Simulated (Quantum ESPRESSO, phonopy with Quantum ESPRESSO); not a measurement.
# CdS (Hawleyite): linear response and finite displacements, part 3 of 4

Do displaced supercells give the phonons of CdS (Hawleyite) that linear response gives?

Quantum ESPRESSO 7.5; DFT LDA, scalar-relativistic, plane waves, GBRV ultrasoft pseudopotentials.

So far, highest frequency (cm⁻¹): step 8 (interpolated phonon bands) 308. The relaxed cell has a = 5.762 Å (conventional setting).

### Step 10. Zone-centre analysis

A rigid shift of the crystal must cost nothing, but grids and finite bases break this; the acoustic sum rule is imposed before the matrix is diagonalised again. With Born charges the intensities follow, and the static dielectric tensor.

dynmat.in reads:

```
&input
   fildyn = 'x.dyn1'
   asr = 'simple'
   fileig = 'dynmat.eig'
   lperm = .true.
/
```

The run is started by

```bash
$ dynmat.x -in dynmat.in > dynmat.out
```

Numbers of over 12 decimals in the logs are rounded to 6 here.

What it wrote:

```text
[banner, memory and clock lines left out]
Program DYNMAT v.7.5

     Reading Dynamical Matrix from file x.dyn1
     ...Force constants read
     ...epsilon and Z* read
     A direction for q was not specified:TO-LO splitting will be absent

     Polarizability (A^3 units)
     multiply by 0.310018 for Clausius-Mossotti correction
        25.410786   -0.000000    0.000000
        -0.000000   25.410786   -0.000000
         0.000000    0.000000   25.410786

     IR activities are in (D/A)^2/amu units

# mode   [cm-1]    [THz]      IR
    1     -0.00   -0.0000    0.0000
    2     -0.00   -0.0000    0.0000
    3     -0.00   -0.0000    0.0000
    4    245.28    7.3534    4.4429
    5    245.28    7.3534    4.4429
    6    245.28    7.3534    4.4429

Electronic dielectric permittivity tensor (relative, adimensional)
         7.676867   -0.000000    0.000000
        -0.000000    7.676867   -0.000000
         0.000000    0.000000    7.676867

 ... with zone-center polar mode contributions
        10.970185    0.000000    0.000000
        -0.000000   10.970185   -0.000000
         0.000000   -0.000000   10.970185
```

Elapsed: 0.45 s, on 1 thread of Arm Neoverse V2, shared host.

Numbers from this step:

| Property | Result |
| --- | --- |
| highest optical zone-centre mode (no LO-TO term) | 245.3 cm⁻¹ |
| lowest optical zone-centre mode | 245.3 cm⁻¹ |
| mean static dielectric constant | 10.97 |

Unit eigenvectors of the mass-weighted matrix after the sum rule; no LO-TO term. The modes at Γ (shares of kinetic energy by element, %):

| mode | frequency (cm⁻¹) | symmetry | Cd % | S % |
| --- | --- | --- | --- | --- |
| 1 | 0.0 | acoustic | 78 | 22 |
| 2 | 0.0 | acoustic | 78 | 22 |
| 3 | 0.0 | acoustic | 78 | 22 |
| 4 | 245.3 | T2 | 22 | 78 |
| 5 | 245.3 | T2 | 22 | 78 |
| 6 | 245.3 | T2 | 22 | 78 |

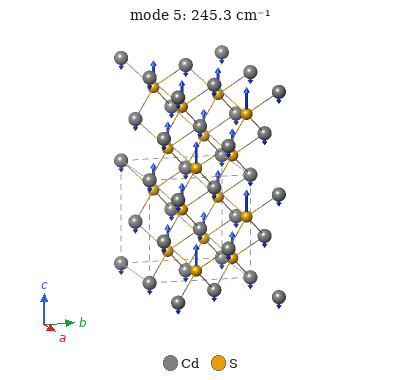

Displacement patterns of mode 5 at Γ; arrows are exaggerated. Bonds to atoms that aren't drawn are left out. 2×1×2 conventional cells are drawn. Some periodic images of atoms are drawn too.

Degenerate modes summed, no LO-TO term. Lines of the infrared spectrum (strongest = 100):

| position (cm⁻¹) | lines merged | label | IR intensity, relative |
| --- | --- | --- | --- |
| 245 | 3 | T2 | 100 |

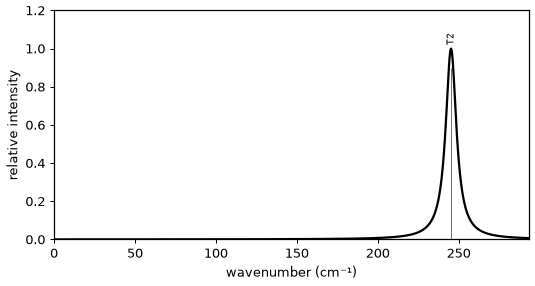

The infrared spectrum, broadened with Lorentzians of width 8 cm⁻¹; bars mark the lines.

Static dielectric tensor (ions relaxed, fixed cell):

```
10.97  0.00  0.00
 0.00 10.97  0.00
 0.00  0.00 10.97
```

The rule moves no optical mode by more than 0.2 cm⁻¹.

### Step 11. Sum rules set otherwise (asr crystal)

The rule can be imposed in more than one way; the choices should agree where the raw error is small.

dynmat.in reads:

```
&input
   fildyn = 'x.dyn1'
   asr = 'crystal'
   fileig = 'dynmat.eig'
   lperm = .true.
/
```

The run is started by

```bash
$ dynmat.x -in dynmat.in > dynmat.out
```

What it wrote:

```text
[banner, memory and clock lines left out]
Program DYNMAT v.7.5

     Reading Dynamical Matrix from file x.dyn1
     ...Force constants read
     ...epsilon and Z* read
     Acoustic Sum Rule: || Z*(ASR) - Z*(orig)|| =    2.330506E-02
     Acoustic Sum Rule: ||dyn(ASR) - dyn(orig)||=    8.037290E-04
     A direction for q was not specified:TO-LO splitting will be absent

     Polarizability (A^3 units)
     multiply by 0.310018 for Clausius-Mossotti correction
        25.410786   -0.000000    0.000000
        -0.000000   25.410786   -0.000000
         0.000000    0.000000   25.410786

     IR activities are in (D/A)^2/amu units

# mode   [cm-1]    [THz]      IR
    1      0.00    0.0000    0.0000
    2      0.00    0.0000    0.0000
    3      0.00    0.0000    0.0000
    4    245.09    7.3476    4.4429
    5    245.09    7.3476    4.4429
    6    245.09    7.3476    4.4429

Electronic dielectric permittivity tensor (relative, adimensional)
         7.676867   -0.000000    0.000000
        -0.000000    7.676867   -0.000000
         0.000000    0.000000    7.676867

 ... with zone-center polar mode contributions
        10.975353    0.000000    0.000000
         0.000000   10.975353    0.000000
         0.000000    0.000000   10.975353
```

The job ended after 0.45 s (1 thread).

This step gave:

* highest optical zone-centre mode (no LO-TO term): 245.1 cm⁻¹
* lowest optical zone-centre mode: 245.1 cm⁻¹
* mean static dielectric constant: 10.98

Zone-centre frequencies as printed; negative means imaginary. Modes:

| mode | frequency (cm⁻¹) |
| --- | --- |
| 1 | 0 |
| 2 | 0 |
| 3 | 0 |
| 4 | 245.1 |
| 5 | 245.1 |
| 6 | 245.1 |

Against the first rule no mode moves by more than 0.2 cm⁻¹.

### Step 12. Sum rules set otherwise: a sum rule for molecules or wires on a crystal

This rule also removes rotations, which suits molecules and not a crystal; it is tried to see the harm.

dynmat.in reads:

```
&input
   fildyn = 'x.dyn1'
   asr = 'zero-dim'
   fileig = 'dynmat.eig'
   lperm = .true.
/
```

The run is started by

```bash
$ dynmat.x -in dynmat.in > dynmat.out
```

What it wrote:

```text
[banners, grids, parts of the stress and lines that vanish by symmetry left out]
[banner, memory and clock lines left out]
Program DYNMAT v.7.5

     Reading Dynamical Matrix from file x.dyn1
     ...Force constants read
     ...epsilon and Z* read
     Acoustic Sum Rule: || Z*(ASR) - Z*(orig)|| =    4.383612E+00
     Acoustic Sum Rule: ||dyn(ASR) - dyn(orig)||=    3.207833E-01
     A direction for q was not specified:TO-LO splitting will be absent

     Polarizability (A^3 units)
     multiply by 0.310018 for Clausius-Mossotti correction
        25.410786   -0.000000    0.000000
        -0.000000   25.410786   -0.000000
[...]
IR activities are in (D/A)^2/amu units

# mode   [cm-1]    [THz]      IR
    1     -0.00   -0.0000    0.0000
    2     -0.00   -0.0000    0.0000
    3      0.00    0.0000    0.0000
    4      0.00    0.0000    0.0000
    5      0.00    0.0000    0.0000
    6    245.09    7.3476    4.4429

Electronic dielectric permittivity tensor (relative, adimensional)
[...]
... with zone-center polar mode contributions
[...]
-1.099495    8.776362    1.099495
        -1.099495    1.099495    8.776362
```

It took 0.45 s on 1 thread.

The run ended normally, but on settings that are not sound.

The fault: a sum rule for molecules or wires on a crystal; 2 optical modes are projected out to zero frequency, as if they were rotations, and the static dielectric tensor is spoilt.

For a crystal the rule has to be 'simple' or 'crystal'.

Zone-centre frequencies as printed; negative means imaginary. Modes:

| mode | frequency (cm⁻¹) |
| --- | --- |
| 1 | 0 |
| 2 | 0 |
| 3 | 0 |
| 4 | 0 |
| 5 | 0 |
| 6 | 245.1 |

### Step 13. Modes along a direction of q (1 0 0)

A longitudinal polar mode sets up a macroscopic field that stiffens it; the term hangs on the direction from which q goes to zero.

dynmat.in reads:

```
&input
   fildyn = 'x.dyn1'
   asr = 'simple'
   fileig = 'dynmat.eig'
   q(1) = 1.0
   q(2) = 0.0
   q(3) = 0.0
/
```

The run is started by

```bash
$ dynmat.x -in dynmat.in > dynmat.out
```

What it wrote:

```text
[banner, memory and clock lines left out]
Program DYNMAT v.7.5

     Reading Dynamical Matrix from file x.dyn1
     ...Force constants read
     ...epsilon and Z* read

     Polarizability (A^3 units)
     multiply by 0.310018 for Clausius-Mossotti correction
        25.410786   -0.000000    0.000000
        -0.000000   25.410786   -0.000000
         0.000000    0.000000   25.410786

     IR activities are in (D/A)^2/amu units

# mode   [cm-1]    [THz]      IR
    1     -0.00   -0.0000    0.0000
    2     -0.00   -0.0000    0.0000
    3      0.00    0.0000    0.0000
    4    245.28    7.3534    4.4429
    5    245.28    7.3534    4.4429
    6    293.21    8.7902    4.4429
```

The job ended after 0.45 s (1 thread).

This step gave:

- highest mode moved by the LO-TO term: 293.2 cm⁻¹

Zone-centre frequencies as printed; negative means imaginary. Modes:

| mode | frequency (cm⁻¹) |
| --- | --- |
| 1 | 0 |
| 2 | 0 |
| 3 | 0 |
| 4 | 245.3 |
| 5 | 245.3 |
| 6 | 293.2 |

The field moves one mode, from 245 to 293 cm⁻¹; the others stay.

### Step 14. The dispersion under another sum rule (asr all)

The sum rule corrects the force constants themselves, so it can shift branches at any wavevector, low ones most.

matdyn.in reads:

```
&input
   asr = 'all'
   flfrc = 'x.fc'
   flfrq = 'x.freq'
   flvec = 'x.modes'
   q_in_band_form = .true.
   q_in_cryst_coord = .true.
/
8
  0.0000000   0.0000000   0.0000000   8  ! GAMMA
  0.0000000   0.5000000   0.5000000   8  ! X
  0.0000000   0.6250000   0.3750000   1  ! U
 -0.3750000   0.3750000  -0.0000000   8  ! K
  0.0000000   0.0000000   0.0000000   8  ! GAMMA
 -0.0000000   0.5000000   0.0000000   8  ! L
 -0.2500000   0.5000000   0.2500000   8  ! W
  0.0000000   0.5000000   0.5000000   1  ! X
```

The run is started by

```bash
$ matdyn.x -in matdyn.in > matdyn.out
```

What it wrote:

```text
[banner, memory and clock lines left out]
Program MATDYN v.7.5

 mass for atomic type   1 not given; uses mass from file x.fc
 mass for atomic type   2 not given; uses mass from file x.fc

     WARNING: To use asr = 'all' for infrared-active solids, i.e., solids with nonzero
     Born effective charge, one must set read_lr = .true. in the matdyn.x input. Also,
     the flfrc file must have been constructed with write_lr = .true. in the q2r.x input.
     If the system is infrared inactive and you have nonzero Born effective charge due to
     numerical noise, you can ignore this warning.

 Norm of the difference between old and new effective charges:    1.091e-17

 Huang before:    1   1   1   2,   residual stress:  -1.355e-12
 Huang before:    1   1   1   3,   residual stress:  -1.355e-12
 Huang before:    1   1   2   2,   residual stress:  -0.000000
 Huang before:    1   1   2   3,   residual stress:  -1.84357e-11
 Huang before:    1   1   3   3,   residual stress:  -0.000000
 Huang before:    1   2   1   3,   residual stress:   0.000000
 Huang before:    1   2   2   2,   residual stress:   1.355e-12
 Huang before:    1   2   2   3,   residual stress:  -0.000000
 Huang before:    1   2   3   3,   residual stress:  -1.84357e-11
 Huang before:    1   3   2   2,   residual stress:  -1.84357e-11
 Huang before:    1   3   2   3,   residual stress:   0.000000
 Huang before:    1   3   3   3,   residual stress:   1.355e-12
 Huang before:    2   2   2   3,   residual stress:   1.355e-12
 Huang before:    2   2   3   3,   residual stress:  -0.000000
 Huang before:    2   3   3   3,   residual stress:  -1.355e-12

 Norm of the difference between old and new force-constants:   0.000284161

   You are using asr="all", please consider citing C. Lin, S. Ponc\'e and N. Marzari, npj Comput Mater 8, 236 (2022).
```

It took 0.46 s on 1 thread.

At the labelled points the branches move by no more than 1.0 cm⁻¹. The log warns that this rule wants the long-range part of the force constants stored apart (write_lr, read_lr) in a polar crystal, which was not done.

### Step 15. A changed mass

Force constants don't depend on the masses, so an isotope effect costs no new response.

matdyn.in reads:

```
&input
   asr = 'simple'
   flfrc = 'x.fc'
   flfrq = 'x.freq'
   flvec = 'x.modes'
   q_in_band_form = .true.
   q_in_cryst_coord = .true.
   amass(1) = 112.414
   amass(2) = 64.12
/
8
  0.0000000   0.0000000   0.0000000   8  ! GAMMA
  0.0000000   0.5000000   0.5000000   8  ! X
  0.0000000   0.6250000   0.3750000   1  ! U
 -0.3750000   0.3750000  -0.0000000   8  ! K
  0.0000000   0.0000000   0.0000000   8  ! GAMMA
 -0.0000000   0.5000000   0.0000000   8  ! L
 -0.2500000   0.5000000   0.2500000   8  ! W
  0.0000000   0.5000000   0.5000000   1  ! X
```

The run is started by

```bash
$ matdyn.x -in matdyn.in > matdyn.out
```

What it wrote:

```text
[banner, memory and clock lines left out]
Program MATDYN v.7.5
```

It took 0.46 s on 1 thread.

Matdyn.x, sum rule simple. The phonon branches at the labelled points (cm⁻¹):

| point | branch 1 | branch 2 | branch 3 | branch 4 | branch 5 | branch 6 |
| --- | --- | --- | --- | --- | --- | --- |
| Γ | 0 | 0 | 0 | 192 | 192 | 229 |
| X | 49 | 49 | 152 | 210 | 216 | 216 |
| U | 47 | 79 | 137 | 203 | 213 | 224 |
| jump to K | 47 | 79 | 137 | 203 | 213 | 224 |
| Γ | 0 | 0 | 0 | 192 | 192 | 229 |
| L | 38 | 38 | 136 | 203 | 203 | 222 |
| W | 60 | 80 | 134 | 199 | 219 | 222 |
| X | 49 | 49 | 152 | 210 | 216 | 216 |

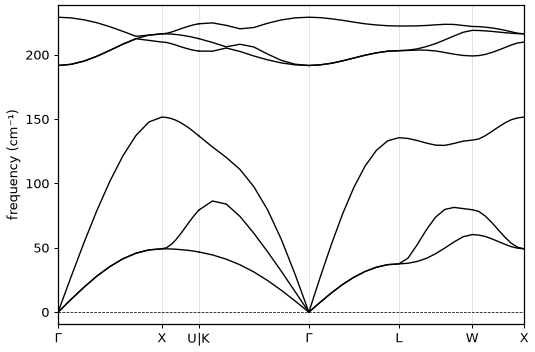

Phonon branches along the path.

The top of the path falls from 308 to 229 cm⁻¹, a ratio of 0.74; a mode of that atom alone would give 0.71.

### Step 16. Displaced cells

Forces on all atoms of a supercell with one atom moved give a row of the force constants; symmetry keeps the number of cells small.

phonopy's generate_displacements, with the cell and distance of the script printed below, gave the displaced supercells; each was written as a pw.x input.

disp-001.in reads:

```
&control
   calculation = 'scf'
   prefix = 'x'
   outdir = './tmp'
   pseudo_dir = './pseudo'
   tprnfor = .true.
/
&system
   ibrav = 0
   nat = 16
   ntyp = 2
   ecutwfc = 40.0
   ecutrho = 240.0
   occupations = 'fixed'
   nbnd = 74
/
&electrons
   conv_thr = 1.0d-10
   mixing_beta = 0.7
   electron_maxstep = 100
/
ATOMIC_SPECIES
 Cd    112.4140  Cd.upf
 S      32.0600  S.upf
CELL_PARAMETERS angstrom
    -5.761980152    0.000000000    5.761980152
     0.000000000    5.761980152    5.761980152
    -5.761980152    5.761980152    0.000000000
ATOMIC_POSITIONS crystal
 Cd     0.001227194   0.000000000   0.000000000
 Cd     0.500000000   0.000000000   0.000000000
 Cd     0.000000000   0.500000000   0.000000000
 Cd     0.500000000   0.500000000   0.000000000
 Cd     0.000000000   0.000000000   0.500000000
 Cd     0.500000000   0.000000000   0.500000000
 Cd     0.000000000   0.500000000   0.500000000
 Cd     0.500000000   0.500000000   0.500000000
 S      0.125000000   0.125000000   0.125000000
 S      0.625000000   0.125000000   0.125000000
 S      0.125000000   0.625000000   0.125000000
 S      0.625000000   0.625000000   0.125000000
 S      0.125000000   0.125000000   0.625000000
 S      0.625000000   0.125000000   0.625000000
 S      0.125000000   0.625000000   0.625000000
 S      0.625000000   0.625000000   0.625000000
K_POINTS automatic
 4 4 4 0 0 0
```

The run is started by

```bash
$ OMP_NUM_THREADS=1 pw.x -in disp-001.in > disp-001.out
```

What it wrote:

```text
[banners, grids, parts of the stress and lines that vanish by symmetry left out]
[banner, memory and clock lines left out]
Program PWSCF v.7.5

[...]
kinetic-energy cutoff     =      40.0000  Ry
     charge density cutoff     =     240.0000  Ry
     scf convergence threshold =      1.0E-10
[...]
Exchange-correlation=  SLA  PZ   NOGX NOGC
                           (   1   1   0   0   0   0   0)
[...]
2 Sym. Ops. (no inversion) found
[...]
number of k points=    24
[...]
End of self-consistent calculation
[...]
highest occupied, lowest unoccupied level (ev):     5.8368    6.7419
!    total energy              =   -1109.58141783 Ry
[...]
convergence has been achieved in  15 iterations
[...]
atom    1 type  1   force =     0.00180356   -0.00004304   -0.00180356
     atom    2 type  1   force =    -0.00029232    0.00000079    0.00029232
     atom    3 type  1   force =     0.00014678    0.00015509    0.00013729
     atom    4 type  1   force =    -0.00013673   -0.00015563   -0.00014683
     atom    5 type  1   force =    -0.00013729    0.00015509   -0.00014678
     atom    6 type  1   force =     0.00014683   -0.00015563    0.00013673
     atom    7 type  1   force =     0.00001825    0.00000017   -0.00001825
     atom    8 type  1   force =    -0.00003086    0.00000025    0.00003086
     atom    9 type  2   force =    -0.00080115    0.00082279    0.00080115
     atom   10 type  2   force =    -0.00076979   -0.00078362    0.00076979
     atom   11 type  2   force =     0.00002008    0.00000200   -0.00001521
     atom   12 type  2   force =     0.00000849    0.00000031   -0.00000914
     atom   13 type  2   force =     0.00001521    0.00000200   -0.00002008
     atom   14 type  2   force =     0.00000914    0.00000031   -0.00000849
     atom   15 type  2   force =    -0.00000039   -0.00000938    0.00000039
     atom   16 type  2   force =     0.00000018    0.00000850   -0.00000018
     Total force =     0.003271     Total SCF correction =     0.000002

     XML data file, charge density, pseudopotentials, collected wavefunctions
```

It took 17 min on 1 thread.

This step gave:

- gap on the k-mesh: 0.9051 eV

### Step 17. Displaced cells

disp-002.in, as its differences from disp-001.in of step 16:

```diff
@@ -29,3 +29,3 @@
 ATOMIC_POSITIONS crystal
- Cd     0.001227194   0.000000000   0.000000000
+ Cd     0.000000000   0.000000000   0.000000000
  Cd     0.500000000   0.000000000   0.000000000
@@ -37,3 +37,3 @@
  Cd     0.500000000   0.500000000   0.500000000
- S      0.125000000   0.125000000   0.125000000
+ S      0.126227194   0.125000000   0.125000000
  S      0.625000000   0.125000000   0.125000000
```

The run is started by

```bash
$ OMP_NUM_THREADS=1 pw.x -in disp-002.in > disp-002.out
```

What it wrote:

```text
[banners, grids, parts of the stress and lines that vanish by symmetry left out]
[banner, memory and clock lines left out]
Program PWSCF v.7.5

[...]
kinetic-energy cutoff     =      40.0000  Ry
     charge density cutoff     =     240.0000  Ry
     scf convergence threshold =      1.0E-10
[...]
Exchange-correlation=  SLA  PZ   NOGX NOGC
                           (   1   1   0   0   0   0   0)
[...]
2 Sym. Ops. (no inversion) found
[...]
number of k points=    24
[...]
End of self-consistent calculation
[...]
highest occupied, lowest unoccupied level (ev):     5.8368    6.7419
!    total energy              =   -1109.58140777 Ry
[...]
convergence has been achieved in  15 iterations
[...]
atom    1 type  1   force =    -0.00076996    0.00078293    0.00076996
     atom    2 type  1   force =    -0.00080078   -0.00082413    0.00080078
     atom    3 type  1   force =     0.00001623   -0.00000197   -0.00001983
     atom    4 type  1   force =     0.00000873   -0.00000033   -0.00000796
     atom    5 type  1   force =     0.00001983   -0.00000197   -0.00001623
     atom    6 type  1   force =     0.00000796   -0.00000033   -0.00000873
     atom    7 type  1   force =     0.00000038   -0.00000825   -0.00000038
     atom    8 type  1   force =    -0.00000076    0.00000880    0.00000076
     atom    9 type  2   force =     0.00226798    0.00004639   -0.00226798
     atom   10 type  2   force =    -0.00035024    0.00000119    0.00035024
     atom   11 type  2   force =    -0.00004088    0.00018252    0.00016670
     atom   12 type  2   force =    -0.00016798   -0.00018326    0.00004007
     atom   13 type  2   force =    -0.00016670    0.00018252    0.00004088
     atom   14 type  2   force =    -0.00004007   -0.00018326    0.00016798
     atom   15 type  2   force =     0.00001555   -0.00000061   -0.00001555
     atom   16 type  2   force =     0.00000070   -0.00000025   -0.00000070
     Total force =     0.003814     Total SCF correction =     0.000002

     XML data file, charge density, pseudopotentials, collected wavefunctions
```

Elapsed: 18 min, on 1 thread.

(Part 3 of 4 ends here.)

[Host names and launcher messages were left out of these logs when they were recorded.]

[Logs are printed without paths, hosts, clocks, repeated set-up lines and the standing remarks that a program may print on its own settings, such as how far it seeks lower states.]

[Hosts, paths, dates, database ids (printed as entryN), source tags and the programs' standing remarks are cut or masked in the printed files.]
